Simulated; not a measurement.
# Magnetic order in a calculation of NaCrGe₂O₆

NaCrGe₂O₆ (space group C2/c, No. 15). Collinear spins, PBEsol+U. Arrows show the moments; their direction in space is only a way to draw them. Other atoms are drawn small. Thin lines mark a cell that repeats in the calculation.

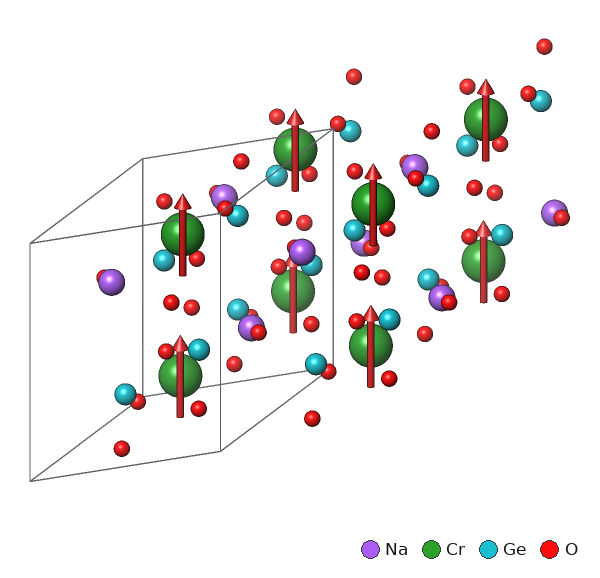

The Cr atoms carry 2.43 μB each, as the program attributes them to the atoms. All Cr moments point the same way: the order is ferromagnetic. One run doesn't tell whether another order has a lower energy.

The run (SCF, PBEsol+U, spin-polarised, NaCrGe2O6, 20 atoms, k-mesh 4×4×6, cutoff 420 eV) took 20 s on 16 threads of Arm Neoverse V1, shared host.
